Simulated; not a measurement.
# Si2H3+ (triplet): one geometry, many settings

What do other methods and options give for Si2H3+ (triplet) at this geometry, and how long do they take?

Method: the settings change from run to run; program: unnamed code, Gaussian basis.

20 further runs of the same task are left out: 9 that didn't finish, 11 set aside as unsound or not needed.

### 1 The system

The geometry is a PBE0/def2-TZVP stationary point (not a proven minimum) of the parent state, kept for this charge and spin.

5 atoms, charge 1, spin multiplicity 3.

Atoms are counted from 1 here; the program's logs count them from 0.

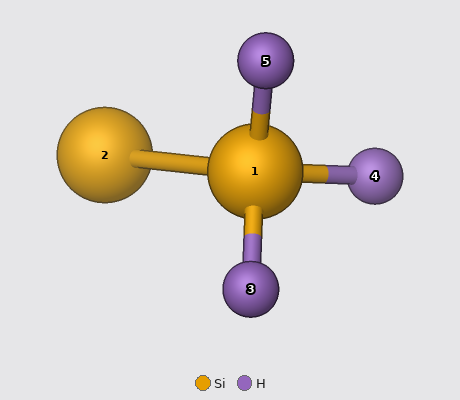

The geometry (silicon amber, hydrogen purple); atoms are numbered from 1 in the order of the file.

As a file:

```
Si    0.0051    0.0000    1.0965
Si    0.0071    0.0000   -1.2715
H     0.5687    1.2062    1.7682
H    -1.4762    0.0000    1.3384
H     0.5687   -1.2062    1.7682
```

### 2 BCCD(T) on ROHF/6-31G

File in.yaml:

```yaml
crystal:
  periodic: [false, false, false]
  atoms:
    - {symbol: Si, position_ang: [0.005068, 0.000000, 1.096519]}
    - {symbol: Si, position_ang: [0.007092, 0.000000, -1.271468]}
    - {symbol: H, position_ang: [0.568683, 1.206193, 1.768182]}
    - {symbol: H, position_ang: [-1.476221, -0.000005, 1.338443]}
    - {symbol: H, position_ang: [0.568691, -1.206189, 1.768182]}
basis:
  gaussian: {orbitals: 6-31G}
total_charge: 1
magnetization: {spin_polarized: false, initial_magnetization: 2}
correlation: {method: bccd_t, electrons: outside_noble_gas}
```

Launch:

```bash
$ dft run in.yaml --threads 1 --pin off --events-out ev --progress --plain --max-ram 2393MiB
```

What it wrote:

```text
Functional definition: HF
  name "HF"
  cite "Fock, Z. Phys. 61, 126 (1930) doi:10.1007/BF01340294"
  parent pbe
  exchange = exact_x
  correlation = 0
376 factors; integrals over basis functions are off by at most 1.9e-4 eV
mean field evaluation 1: about -15757.9633 eV, gradient 1.0e1 eV
mean field evaluation 2: about -15757.9696 eV, gradient 1.0e1 eV
mean field evaluation 4: about -15759.2213 eV, gradient 1.3e0 eV
mean field evaluation 8: about -15759.2848 eV, gradient 3.5e-3 eV
mean field evaluation 16: about -15759.2739 eV, gradient 1.9e-1 eV
mean field evaluation 32: about -15759.1928 eV, gradient 3.5e-2 eV
mean field evaluation 64: about -15759.1702 eV, gradient 1.5e0 eV
mean field evaluation 96: about -15756.5006 eV, gradient 2.1e0 eV
mean field evaluation 128: about -15759.1927 eV, gradient 1.8e-1 eV
mean field evaluation 160: about -15755.2026 eV, gradient 3.9e-3 eV
mean field evaluation 192: about -15755.3190 eV, gradient 2.1e-1 eV
mean field evaluation 224: about -15755.2025 eV, gradient 5.0e-1 eV
mean field -15759.28482088 eV, -579.1430351405 hartree, gradient 7.5e-6 eV, S^2 2.000000; 8 other end points of the search recorded, 0 dependent functions left out
mean field evaluation 256: about -15759.3255 eV, gradient 2.9e-4 eV
determinant -15759.28482088 eV, -579.1430351405 hartree, with singles and doubles -15762.07732341 eV, -579.2456577154 hartree
determinant -15759.19286755 eV, -579.1396559180 hartree, with singles and doubles -15761.97685640 eV, -579.2419656209 hartree
determinant -15756.54629775 eV, -579.0423962716 hartree, with singles and doubles -15759.61533564 eV, -579.1551813337 hartree
determinant -15759.28482088 eV, -579.1430351405 hartree, with singles and doubles -15762.07708024 eV, -579.2456487793 hartree
determinant -15759.19286755 eV, -579.1396559180 hartree, with singles and doubles -15761.97666541 eV, -579.2419586022 hartree
mean field evaluation 288: about -15759.2848 eV, gradient 3.8e-4 eV
10 core orbitals not correlated: weight in the atoms' cores, before any rotation towards them, 1.000 or more for the frozen orbitals, at most 0.000 for the correlated occupied ones
reference -15759.28482088 eV, -579.1430351405 hartree; 6, 4 occupied and 16, 18 virtual orbitals, 376 factors
second order -1.95594069 eV of doubles, -0.02231326 eV of singles
cycle   1  -2.79361214 eV  change   -1.4e-3 eV  update   4.1e-3
cycle   2  -2.79195463 eV  change    1.7e-3 eV  update   1.7e-3
cycle   3  -2.79154017 eV  change    4.1e-4 eV  update   8.1e-4
cycle   4  -2.79177665 eV  change   -2.4e-4 eV  update   2.6e-4
cycle   5  -2.79194219 eV  change   -1.7e-4 eV  update   9.8e-5
cycle   6  -2.79197439 eV  change   -3.2e-5 eV  update   3.5e-5
cycle   7  -2.79198244 eV  change   -8.1e-6 eV  update   1.3e-5
cycle   8  -2.79198031 eV  change    2.1e-6 eV  update   5.3e-6
perturbative correction -0.04704100 eV, -0.0017287250 hartree
Total energy: -15762.12384219 eV, -579.2473672494 hartree
```

Wall time 1.5 s (1 thread of Arm Neoverse V2, shared host).

From the report: correlation -2.8390 eV; largest double amplitude 0.07.

### 3 CCSD on UHF/cc-pVDZ

Edit in.yaml of step 2 so:

```diff
@@ -9,5 +9,6 @@
 basis:
-  gaussian: {orbitals: 6-31G}
+  gaussian: {orbitals: cc-pVDZ}
 total_charge: 1
-magnetization: {spin_polarized: false, initial_magnetization: 2}
-correlation: {method: bccd_t, electrons: outside_noble_gas}
+magnetization: {spin_polarized: true, initial_magnetization: 2}
+correlation: {method: ccsd, electrons: outside_noble_gas}
+output: {forces: true}
```

Launched as before.

What it wrote:

```text
Functional definition: HF
  name "HF"
  cite "Fock, Z. Phys. 61, 126 (1930) doi:10.1007/BF01340294"
  parent pbe
  exchange = exact_x
  correlation = 0
496 factors; integrals over basis functions are off by at most 1.2e-3 eV
mean field evaluation 1: about -15759.9401 eV, gradient 1.1e1 eV
mean field evaluation 2: about -15759.9431 eV, gradient 1.1e1 eV
mean field evaluation 4: about -15761.7431 eV, gradient 1.4e0 eV
mean field evaluation 8: about -15761.8058 eV, gradient 1.4e-1 eV
mean field evaluation 16: about -15761.7885 eV, gradient 5.4e-1 eV
mean field evaluation 32: about -15761.8069 eV, gradient 4.5e-6 eV
mean field evaluation 64: about -15761.7003 eV, gradient 1.3e-6 eV
mean field evaluation 96: about -15759.4773 eV, gradient 2.2e-3 eV
mean field evaluation 128: about -15757.7969 eV, gradient 2.2e0 eV
mean field evaluation 160: about -15759.4768 eV, gradient 1.1e-1 eV
mean field evaluation 192: about -15758.1235 eV, gradient 1.2e0 eV
mean field evaluation 224: about -15761.8028 eV, gradient 4.3e-1 eV
mean field evaluation 256: about -15758.2366 eV, gradient 1.7e-1 eV
mean field evaluation 288: about -15759.4722 eV, gradient 3.7e0 eV
mean field -15761.80693596 eV, -579.2357211601 hartree, gradient 4.1e-6 eV, S^2 2.014203; 8 other end points of the search recorded, 0 dependent functions left out
determinant -15761.80693596 eV, -579.2357211601 hartree, with singles and doubles -15766.76578254 eV, -579.4179554108 hartree
determinant -15761.70028156 eV, -579.2318016832 hartree, with singles and doubles -15766.65016302 eV, -579.4137064717 hartree
determinant -15759.47729045 eV, -579.1501082666 hartree, with singles and doubles -15764.28753993 eV, -579.3268816744 hartree
determinant -15761.80693596 eV, -579.2357211601 hartree, with singles and doubles -15766.76621733 eV, -579.4179713890 hartree
determinant -15761.70028156 eV, -579.2318016832 hartree, with singles and doubles -15766.65064263 eV, -579.4137240969 hartree
10 core orbitals not correlated: weight in the atoms' cores, before any rotation towards them, 1.000 or more for the frozen orbitals, at most 0.000 for the correlated occupied ones
reference -15761.80693596 eV, -579.2357211601 hartree; 6, 4 occupied and 35, 37 virtual orbitals, 496 factors
second order -3.82941700 eV of doubles, -0.00000000 eV of singles
cycle   1  -4.95927493 eV  change    6.4e-6 eV  update   4.3e-6
cycle   2  -4.95926949 eV  change    5.4e-6 eV  update   3.1e-6
cycle   3  -4.95926651 eV  change    3.0e-6 eV  update   1.8e-6
cycle   4  -4.95926853 eV  change   -2.0e-6 eV  update   4.9e-7
cycle   5  -4.95926890 eV  change   -3.6e-7 eV  update   2.3e-7
cycle   6  -4.95926889 eV  change    1.9e-9 eV  update   1.3e-7
cycle   7  -4.95926886 eV  change    3.7e-8 eV  update   7.0e-8
cycle   8  -4.95926886 eV  change   -6.8e-9 eV  update   4.3e-8
the calculation of the forces begins
Total energy: -15766.76620482 eV, -579.4179709293 hartree
Atom 0 at     0.005068     0.000000     1.096519 Å, force    -0.341300    -0.000001     2.893025 eV/Å
Atom 1 at     0.007092     0.000000    -1.271468 Å, force     0.001425    -0.000000    -0.957029 eV/Å
Atom 2 at     0.568683     1.206193     1.768182 Å, force     0.175486     0.162076    -0.644565 eV/Å
Atom 3 at    -1.476221    -0.000005     1.338443 Å, force    -0.011099    -0.000000    -0.646864 eV/Å
Atom 4 at     0.568691    -1.206189     1.768182 Å, force     0.175487    -0.162075    -0.644565 eV/Å
Dipole moment:     0.038814     0.000000    -0.481038 e Å
```

It took 6 s on 1 thread of Arm Neoverse V2, shared host.

From the report: ⟨S²⟩ of the determinant 2.014 (pure triplet: 2.00); correlation -4.9593 eV; T1 0.022; largest double amplitude 0.06.

### 4 CASSCF(8,5)/cc-pVDZ

Edit in.yaml of step 3 so:

```diff
@@ -11,4 +11,4 @@
 total_charge: 1
-magnetization: {spin_polarized: true, initial_magnetization: 2}
-correlation: {method: ccsd, electrons: outside_noble_gas}
-output: {forces: true}
+magnetization: {spin_polarized: false, initial_magnetization: 2}
+correlation: {active_space: {window: {electrons: 8, orbitals: 5}, states: [{multiplicity: 3, weights: [1, 1, 1, 1]}], root: 2}}
+scf: {lower_state_search: off}
```

The command is unchanged.

What it wrote:

```text
Functional definition: HF
  name "HF"
  cite "Fock, Z. Phys. 61, 126 (1930) doi:10.1007/BF01340294"
  parent pbe
  exchange = exact_x
  correlation = 0
these checks for a lower state are left out or cut short: stability, starts, cluster_reference, orbital_swaps, neighbouring_geometries, increment
979 factors; integrals over basis functions are off by at most 1.5e-7 eV
mean field evaluation 1: about -15759.9315 eV, gradient 1.2e1 eV
mean field evaluation 2: about -15759.9344 eV, gradient 1.2e1 eV
mean field evaluation 4: about -15761.6288 eV, gradient 1.6e0 eV
mean field evaluation 8: about -15761.6933 eV, gradient 1.7e-1 eV
mean field -15761.69534837 eV, -579.2316203917 hartree, gradient 9.9e-6 eV, S^2 2.000000; 0 other end points of the search recorded, 0 dependent functions left out
reference -15761.69534837 eV, -579.2316203917 hartree; 16, 14 occupied and 35, 37 virtual orbitals, 979 factors
state -15761.28685625 eV, -579.2166085831 hartree
state -15757.21088056 eV, -579.0668192393 hartree
state -15757.18261742 eV, -579.0657805881 hartree
state -15755.30460513 eV, -578.9967649094 hartree
Total energy: -15757.18261742 eV, -579.0657805881 hartree
Checks for a lower state left out: stability, starts, cluster_reference, orbital_swaps, neighbouring_geometries, increment
```

Wall time 0.72 s (1 thread of Arm Neoverse V2, shared host).

From the report: 25 determinants; active occupations (of the averaged states) 1.75, 1.75, 1.75, 1.75, 1.00.

### 5 CASSCF(2,3)/6-31G

Edit in.yaml of step 4 so:

```diff
@@ -9,6 +9,5 @@
 basis:
-  gaussian: {orbitals: cc-pVDZ}
+  gaussian: {orbitals: 6-31G}
 total_charge: 1
 magnetization: {spin_polarized: false, initial_magnetization: 2}
-correlation: {active_space: {window: {electrons: 8, orbitals: 5}, states: [{multiplicity: 3, weights: [1, 1, 1, 1]}], root: 2}}
-scf: {lower_state_search: off}
+correlation: {active_space: {window: {electrons: 2, orbitals: 3}}}
```

Same command.

What it wrote:

```text
Functional definition: HF
  name "HF"
  cite "Fock, Z. Phys. 61, 126 (1930) doi:10.1007/BF01340294"
  parent pbe
  exchange = exact_x
  correlation = 0
376 factors; integrals over basis functions are off by at most 1.9e-4 eV
mean field evaluation 1: about -15757.9633 eV, gradient 1.0e1 eV
mean field evaluation 2: about -15757.9696 eV, gradient 1.0e1 eV
mean field evaluation 4: about -15759.2213 eV, gradient 1.3e0 eV
mean field evaluation 8: about -15759.2848 eV, gradient 3.5e-3 eV
mean field evaluation 16: about -15759.1929 eV, gradient 2.1e-5 eV
mean field evaluation 32: about -15759.2684 eV, gradient 1.9e-1 eV
mean field -15759.28482088 eV, -579.1430351405 hartree, gradient 7.5e-6 eV, S^2 2.000000; 6 other end points of the search recorded, 0 dependent functions left out
reference -15759.28482088 eV, -579.1430351405 hartree; 16, 14 occupied and 16, 18 virtual orbitals, 376 factors
state -15759.28482088 eV, -579.1430351405 hartree
Total energy: -15759.28482088 eV, -579.1430351405 hartree
```

It took 0.69 s on 1 thread of Arm Neoverse V2, shared host.

From the report: 9 determinants; active occupations 1.00, 1.00, 0.00. With so small a space the active step adds no correlation: the energy is the mean field's.

### 6 FCI states/STO-3G

Edit in.yaml of step 5 so:

```diff
@@ -9,5 +9,6 @@
 basis:
-  gaussian: {orbitals: 6-31G}
+  gaussian: {orbitals: STO-3G}
 total_charge: 1
 magnetization: {spin_polarized: false, initial_magnetization: 2}
-correlation: {active_space: {window: {electrons: 2, orbitals: 3}}}
+correlation: {active_space: {window: {electrons: 10, orbitals: 11}, states: [{multiplicity: 3, weights: [1, 1, 1, 1]}, {multiplicity: 5, weights: [1, 1]}], fixed_orbitals: true}}
+accuracy: high
```

Same command.

What it wrote:

```text
Functional definition: HF
  name "HF"
  cite "Fock, Z. Phys. 61, 126 (1930) doi:10.1007/BF01340294"
  parent pbe
  exchange = exact_x
  correlation = 0
364 factors; integrals over basis functions are off by at most 8.8e-9 eV
mean field evaluation 1: about -15582.3670 eV, gradient 7.7e0 eV
mean field evaluation 2: about -15582.3718 eV, gradient 7.6e0 eV
mean field evaluation 4: about -15583.0262 eV, gradient 9.3e-1 eV
mean field evaluation 8: about -15583.0638 eV, gradient 1.7e-2 eV
mean field evaluation 16: about -15582.9946 eV, gradient 3.6e-5 eV
mean field evaluation 32: about -15583.0634 eV, gradient 4.5e-2 eV
mean field -15583.06383589 eV, -572.6670333890 hartree, gradient 4.1e-8 eV, S^2 2.000000; 6 other end points of the search recorded, 0 dependent functions left out
reference -15583.06383589 eV, -572.6670333890 hartree; 16, 14 occupied and 5, 7 virtual orbitals, 364 factors
state -15585.37285182 eV, -572.7518881593 hartree
state -15585.29842382 eV, -572.7491529805 hartree
state -15582.15055065 eV, -572.6334707754 hartree
state -15580.81825479 eV, -572.5845098056 hartree
state -15579.98898649 eV, -572.5540347577 hartree
state -15578.73777441 eV, -572.5080535618 hartree
Total energy: -15582.06114033 eV, -572.6301850067 hartree
```

Run time: 3.1 s. Hardware: 1 thread of Arm Neoverse V2, shared host.

(Part 1 of 2 ends here.)
